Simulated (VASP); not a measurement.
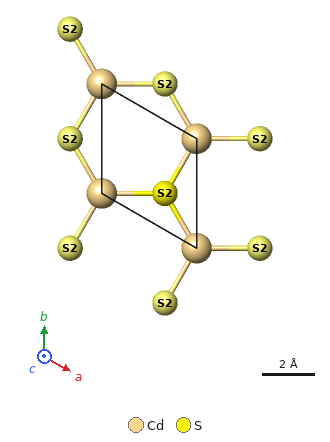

The input geometry (ball-and-stick view of the cell of the calculation, along the c axis; neighbours outside the cell are drawn fainter; atoms are numbered from 1 in the order of the input).

CdS: ELF calculation

The run: ELF calculation of CdS (2 atoms in the cell). Method and program: Kohn-Sham DFT of a periodic cell, PBEsol, VASP PAW PBE potentials, recommended, no spin polarisation (VASP 6.6.1).

The structure derives from a Materials Project entry.

INCAR:
```
SYSTEM = CdS
  PREC = Accurate
  ENCUT = 520
  EDIFF = 1E-6
  ISMEAR = 0
  SIGMA = 0.02
  LREAL = .FALSE.
  LASPH = .TRUE.
  NELM = 60
  ALGO = Normal
  ISIF = 2
  LWAVE = .FALSE.
  LCHARG = .TRUE.
  GGA = PS
  LELF = .TRUE.
```

KPOINTS:
```
Automatic mesh
0
G
  7 7 5
  0 0 0
```

POSCAR:
```
CdS
1.0
    4.2611695877      0.0000000000      0.0000000000
   -2.1305847939      3.6902811128      0.0000000000
    0.0000000000      0.0000000000      5.8041729400
Cd S
1 1
Direct
    0.0000000000      0.0000000000      0.4426919200
    0.6666666667      0.3333333333      0.4343080800
```

Launched with:
```bash
cat potpaw_PBE.64/Cd/POTCAR potpaw_PBE.64/S/POTCAR > POTCAR
mpirun -np 1 vasp_std > vasp.out
```

OSZICAR:
```
N       E                     dE             d eps       ncg     rms          rms(c)
DAV:   1     0.109634634054E+03    0.10963E+03   -0.79684E+03   832   0.115E+03
DAV:   2    -0.377190323184E-01   -0.10967E+03   -0.10470E+03   957   0.273E+02
DAV:   3    -0.682549505925E+01   -0.67878E+01   -0.67555E+01   972   0.687E+01
DAV:   4    -0.690540364693E+01   -0.79909E-01   -0.79876E-01  1007   0.744E+00
DAV:   5    -0.690695121165E+01   -0.15476E-02   -0.15475E-02  1012   0.991E-01    0.719E+00
DAV:   6    -0.620722987598E+01    0.69972E+00   -0.14717E+00  1128   0.161E+01    0.565E+00
DAV:   7    -0.617487744424E+01    0.32352E-01   -0.29637E-01   877   0.414E+00    0.277E+00
DAV:   8    -0.617272176649E+01    0.21557E-02   -0.35959E-02   902   0.267E+00    0.314E-01
DAV:   9    -0.617241175487E+01    0.31001E-03   -0.56222E-03   955   0.113E+00    0.113E-01
DAV:  10    -0.617301672225E+01   -0.60497E-03   -0.59444E-04   882   0.230E-01    0.108E-01
DAV:  11    -0.617342126635E+01   -0.40454E-03   -0.51731E-04   882   0.202E-01    0.459E-02
DAV:  12    -0.617338236670E+01    0.38900E-04   -0.12420E-04  1032   0.151E-01    0.109E-02
DAV:  13    -0.617338875417E+01   -0.63875E-05   -0.13545E-05   867   0.266E-02    0.996E-03
DAV:  14    -0.617338970647E+01   -0.95229E-06   -0.10167E-06   699   0.117E-02
   1 F= -.61733897E+01 E0= -.61733897E+01  d E =-.727830E-23
```

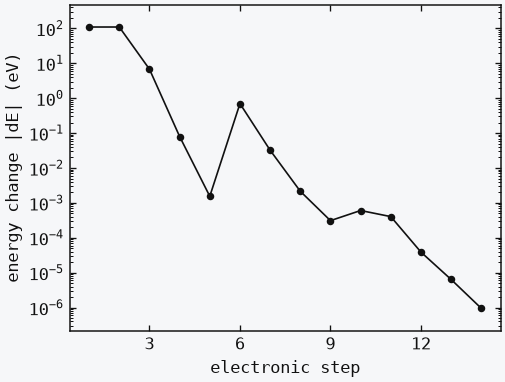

Convergence of the self-consistent field: energy change |dE| against the electronic step. It takes 14 electronic steps. The density is held fixed in the first few steps, and dE rises again when its update begins.

Parts of OUTCAR:
```
SYSTEM = CdS
   PREC = Accurate
   ENCUT = 520
   EDIFF = 1E-6
   ISMEAR = 0
   LREAL = .FALSE.
   LASPH = .TRUE.
   NELM = 60
   ISIF = 2
   GGA = PS

 ion  position               nearest neighbor table
   1  0.000  0.000  0.443-   2 2.46   2 2.46   2 2.46
   2  0.667  0.333  0.434-   1 2.46   1 2.46   1 2.46

  LATTYP: Found a hexagonal cell.
 ALAT       =     4.2611695877
 C/A-ratio  =     1.3621079426

  Lattice vectors:

 A1 = (   4.2611695877,   0.0000000000,   0.0000000000)
 A2 = (  -2.1305847939,   3.6902811128,   0.0000000000)
 A3 = (   0.0000000000,   0.0000000000,   5.8041729400)

Analysis of symmetry for initial positions (statically):
=====================================================================
 Subroutine PRICEL returns:
 Original cell was already a primitive cell.

 Routine SETGRP: Setting up the symmetry group for a
 hexagonal supercell.

 Subroutine GETGRP returns: Found  6 space group operations
 (whereof  6 operations were pure point group operations)
 out of a pool of 24 trial point group operations.

The static configuration has the point symmetry C_3v.

Analysis of symmetry for dynamics (positions and initial velocities):
=====================================================================
 Subroutine PRICEL returns:
 Original cell was already a primitive cell.

 Routine SETGRP: Setting up the symmetry group for a
 hexagonal supercell.

 Subroutine GETGRP returns: Found  6 space group operations
 (whereof  6 operations were pure point group operations)
 out of a pool of 24 trial point group operations.

The dynamic configuration has the point symmetry C_3v.

 Subroutine INISYM returns: Found  6 space group operations
 (whereof  6 operations are pure point group operations),
 and found     1 'primitive' translations

----------------------------------------------------------------------------------------

                                     Primitive cell

  volume of cell :      91.2701

  direct lattice vectors                    reciprocal lattice vectors
     4.261169588  0.000000000  0.000000000     0.234677353  0.135491033  0.000000000
    -2.130584794  3.690281113  0.000000000     0.000000000  0.270982066  0.000000000
     0.000000000  0.000000000  5.804172940     0.000000000  0.000000000  0.172289835

  length of vectors
     4.261169588  4.261169588  5.804172940     0.270982066  0.270982066  0.172289835

  position of ions in fractional coordinates (direct lattice)
     0.000000000  0.000000000  0.442691920
     0.666666667  0.333333333  0.434308080

  ion indices of the primitive-cell ions
   primitive index   ion index
                 1           1
                 2           2

----------------------------------------------------------------------------------------

 KPOINTS: Automatic mesh

Automatic generation of k-mesh.
 Grid dimensions read from file:
 generate k-points for:    7    7    5

 Generating k-lattice:

  Cartesian coordinates                     Fractional coordinates (reciprocal lattice)
     0.033525336  0.019355862  0.000000000     0.142857143 -0.000000000  0.000000000
     0.000000000  0.038711724  0.000000000     0.000000000  0.142857143  0.000000000
     0.000000000  0.000000000  0.034457967     0.000000000  0.000000000  0.200000000

  Length of vectors
     0.038711724  0.038711724  0.034457967

  Shift w.r.t. Gamma in fractional coordinates (k-lattice)
     0.000000000  0.000000000  0.000000000

 Subroutine IBZKPT returns following result:
 ===========================================

 Found     32 irreducible k-points:

 Following reciprocal coordinates:
            Coordinates               Weight
  0.000000  0.000000  0.000000      1.000000
  0.142857 -0.000000  0.000000      6.000000
  0.285714  0.000000  0.000000      6.000000
  0.428571 -0.000000  0.000000      6.000000
  0.142857  0.142857  0.000000      6.000000
  0.285714  0.142857  0.000000     12.000000
  0.428571  0.142857  0.000000      6.000000
  0.285714  0.285714  0.000000      6.000000
  0.000000  0.000000  0.200000      2.000000
  0.142857 -0.000000  0.200000      6.000000
  0.000000  0.142857  0.200000      6.000000
  0.285714  0.000000  0.200000      6.000000
  0.000000  0.285714  0.200000      6.000000
  0.428571 -0.000000  0.200000      6.000000
  0.000000  0.428571  0.200000      6.000000
  0.142857  0.142857  0.200000     12.000000
  0.285714  0.142857  0.200000     12.000000
 -0.142857  0.428571  0.200000     12.000000
  0.428571  0.142857  0.200000     12.000000
  0.285714  0.285714  0.200000     12.000000
  0.000000  0.000000  0.400000      2.000000
  0.142857 -0.000000  0.400000      6.000000
  0.000000  0.142857  0.400000      6.000000
  0.285714  0.000000  0.400000      6.000000
 [... further k-points ...]
   k-points           NKPTS =     32   k-points in BZ     NKDIM =     32   number of bands    NBANDS=     13
   number of dos      NEDOS =    301   number of ions     NIONS =      2
   total plane-waves  NPLWV =  49152
   dimension x,y,z NGX =    32 NGY =   32 NGZ =   48
   dimension x,y,z NGXF=    64 NGYF=   64 NGZF=   96
   ions per type =               1   1
   NGX,Y,Z   is equivalent  to a cutoff of  12.48, 12.48, 13.75 a.u.
   NGXF,Y,Z  is equivalent  to a cutoff of  24.97, 24.97, 27.50 a.u.
 SYSTEM =  CdS
   PREC   = accura    normal or accurate (medium, high low for compatibility)
   ISTART =      0    job   : 0-new  1-cont  2-samecut
   ICHARG =      2    charge: 1-file 2-atom 10-const
   ISPIN  =      1    spin polarized calculation?
   LNONCOLLINEAR =      F non collinear calculations
   LSORBIT =      F    spin-orbit coupling
   LASPH  =      T    aspherical Exc in radial PAW
   ENCUT  =  520.0 eV  38.22 Ry    6.18 a.u.   7.92  7.92 10.79*2*pi/ulx,y,z
   NELM   =     60;   NELMIN=  2; NELMDL= -5     # of ELM steps
   EDIFF  = 0.1E-05   stopping-criterion for ELM
   LREAL  =      F    real-space projection
   EDIFFG = 0.1E-04   stopping-criterion for IOM
   NSW    =      0    number of steps for IOM
   IBRION =     -1    ionic relax: 0-MD 1-quasi-New 2-CG
   NFREE  =      0    steps in history (QN), initial steepest desc. (CG)
   ISIF   =      2    stress and relaxation
   ISYM   =      2    0-nonsym 1-usesym 2-fastsym
   POTIM  = 0.5000    time-step for ionic-motion
   TEBEG  =    0.0;   TEEND  =   0.0 temperature during run
   PSTRESS=    0.0 pullay stress
   NELECT =      18.0000    total number of electrons
   NUPDOWN=      -1.0000    fix difference up-down
   EMIN   =  10.00;   EMAX   =-10.00  energy-range for DOS
   EFERMI =   0.00;   METHOD = LEGACY
   ISMEAR =     0;   SIGMA  =   0.02  broadening in eV -4-tet -1-fermi 0-gaus
   EFERMI_NEDOS =   21; number of points for ismear=-14 and -15
   IALGO  =     38    algorithm
   IMIX   =      4    mixing-type and parameters
     AMIX     =   0.40;   BMIX     =  1.00
     AMIX_MAG =   1.60;   BMIX_MAG =  1.00
  volume/ion in A,a.u.               =      45.64       307.96
  Fermi-wavevector in a.u.,A,eV,Ry     =   0.952919  1.800756 12.354841  0.908055
  Thomas-Fermi vector in A             =   2.081527
   LORBIT       =      0    0 simple, 1 ext, 2 COOP (PROOUT), +10 PAW based schemes
   GGA     = PS    functional components
   LHFCALC =     F    Hartree Fock is set to
   AEXX    =    0.0000 exact exchange contribution
   IVDW    =     0    specifies the selected vdW correction
   LEPSILON=     F    determine dielectric tensor
   LRPA    =     F    only Hartree local field effects (RPA)
 non-spin polarized calculation
 Gauss-broadening in eV      SIGMA  =   0.02
  energy-cutoff  :      520.00
  volume of cell :       91.27
 maximum number of plane-waves:      2478
   NGX = 15   NGY = 15   NGZ = 21

 number of electron      18.0000002 magnetization

 Free energy of the ion-electron system (eV)
  ---------------------------------------------------
  ext. energy  EPLUGINS =         0.00000000
  ---------------------------------------------------
  free energy    TOTEN  =        -6.17338971 eV

  energy without entropy =       -6.17338971  energy(sigma->0) =       -6.17338971

 E-fermi :  -2.0671     XC(G=0):  -6.1874     alpha+bet : -3.8541

 val. band max:       -2.2010796699   @ k =   0.0000   0.0000   0.4000
 cond. band min:      -0.7814677856   @ k =   0.0000   0.0000   0.0000
 fundamental gap:      1.4196118843
 Fermi energy:        -2.0670734239

 k-point     1 :       0.0000    0.0000    0.0000
  band No.  band energies     occupation
      1     -13.8023      2.00000
      2      -9.8413      2.00000
      3      -9.8413      2.00000
      4      -9.3182      2.00000
      5      -9.3182      2.00000
      6      -9.1056      2.00000
      7      -3.2512      2.00000
      8      -2.2049      2.00000
      9      -2.2049      2.00000
     10      -0.7815      0.00000
     11       3.4808      0.00000
     12       4.6524      0.00000
     13       4.6525      0.00000

 k-point     2 :       0.1429   -0.0000    0.0000
  band No.  band energies     occupation
      1     -13.7384      2.00000
      2      -9.8121      2.00000
      3      -9.7892      2.00000
      4      -9.3396      2.00000
      5      -9.3212      2.00000
      6      -9.0850      2.00000
      7      -3.2938      2.00000
      8      -3.0981      2.00000
      9      -2.4891      2.00000
     10       0.1726      0.00000
     11       3.6617      0.00000
     12       4.3599      0.00000
     13       4.4418      0.00000

 k-point     3 :       0.2857    0.0000    0.0000
  band No.  band energies     occupation
      1     -13.5935      2.00000
      2      -9.7063      2.00000
      3      -9.6656      2.00000
      4      -9.3861      2.00000
      5      -9.3279      2.00000
      6      -9.0289      2.00000
      7      -4.7196      2.00000
      8      -3.0543      2.00000
      9      -2.7368      2.00000
     10       1.1208      0.00000
     11       3.5758      0.00000
     12       3.7837      0.00000
     13       5.0587      0.00000

 k-point     4 :       0.4286   -0.0000    0.0000
  band No.  band energies     occupation
      1     -13.4767      2.00000
      2      -9.5698      2.00000
      3      -9.5589      2.00000
      4      -9.4216      2.00000
      5      -9.3332      2.00000
      6      -8.9535      2.00000
      7      -5.6844      2.00000
      8      -3.4606      2.00000
      9      -2.4004      2.00000
     10       1.4180      0.00000
     11       3.0068      0.00000
     12       4.3552      0.00000
     13       5.5272      0.00000

 k-point     5 :       0.1429    0.1429    0.0000
  band No.  band energies     occupation
      1     -13.6339      2.00000
      2      -9.7622      2.00000
      3      -9.6831      2.00000
      4      -9.3713      2.00000
      5      -9.3282      2.00000
      6      -9.0440      2.00000
      7      -4.2926      2.00000
      8      -3.0507      2.00000
      9      -2.8431      2.00000
     10       1.0999      0.00000
     11       3.7989      0.00000
     12       3.8479      0.00000
     13       4.4683      0.00000

 [... the levels of 18 k-points are left out ...]

 k-point    24 :       0.2857    0.0000    0.4000
  band No.  band energies     occupation
      1     -13.5909      2.00000
      2      -9.7058      2.00000
      3      -9.6655      2.00000
      4      -9.3876      2.00000
      5      -9.3285      2.00000
      6      -9.0232      2.00000
      7      -4.6931      2.00000
      8      -3.0489      2.00000
      9      -2.8828      2.00000
     10       1.3595      0.00000
     11       2.5875      0.00000
     12       4.5306      0.00000
     13       6.0478      0.00000

 [... further k-points ...]

------------------------ aborting loop because EDIFF is reached ----------------------------------------

  FORCE on cell =-STRESS in cart. coord.  units (eV):
  Direction    XX          YY          ZZ          XY          YZ          ZX
  --------------------------------------------------------------------------------------
  -------------------------------------------------------------------------------------
  Total       -1.1021742     -1.1021742     -0.0022923      0.0000000      0.0000000     -0.0000000
  in kB      -19.3478281    -19.3478281     -0.0402398      0.0000000      0.0000000     -0.0000000
  external PRESSURE =     -12.9119653 kB  Pullay stress =       0.0000000 kB

 VOLUME and BASIS-vectors are now :
 -----------------------------------------------------------------------------
  energy-cutoff  :      520.00
  volume of cell :       91.27
      direct lattice vectors                 reciprocal lattice vectors
     4.261169588  0.000000000  0.000000000     0.234677353  0.135491033  0.000000000
    -2.130584794  3.690281113  0.000000000     0.000000000  0.270982066  0.000000000
     0.000000000  0.000000000  5.804172940     0.000000000  0.000000000  0.172289835

 POSITION                                       TOTAL-FORCE (eV/Angst)
 -----------------------------------------------------------------------------------
      0.00000      0.00000      2.56946         0.000000     -0.000000     -0.014257
      2.13058      1.23009      2.52080        -0.000000      0.000000      0.014257
 -----------------------------------------------------------------------------------
    total drift:                                0.000001     -0.000000      0.000037

  FREE ENERGIE OF THE ION-ELECTRON SYSTEM (eV)
  ---------------------------------------------------
  free  energy   TOTEN  =        -6.1733897065 eV

  energy  without entropy=       -6.1733897065  energy(sigma->0) =       -6.17338971
```

CONTCAR:
```
CdS
   1.00000000000000
     4.2611695877000004    0.0000000000000000    0.0000000000000000
    -2.1305847939000002    3.6902811128000002    0.0000000000000000
     0.0000000000000000    0.0000000000000000    5.8041729399999999
  Cd              S
     1     1
Direct
     0.0000000000000000    0.0000000000000000    0.4426919200000015
     0.6666666667000030    0.3333333332999970    0.4343080800000010

  0.00000000E+00  0.00000000E+00  0.00000000E+00
  0.00000000E+00  0.00000000E+00  0.00000000E+00
```

Summary:

```tsv
quantity	value
outcome	converged
space group (tolerance 0.01 Å)	P3m1 (156)
electrons treated	18
free energy	−6.1734 eV
Fermi energy of the self-consistent step	−2.067 eV
gap on the k-point mesh	1.42 eV
pressure	−1.29 GPa
largest force (length of the vector)	0.014 eV/Å
hardware	1 thread of Intel Xeon (Granite Rapids), 64 GiB of memory available, shared host
wall time	14 s
peak memory	0.22 GiB
```
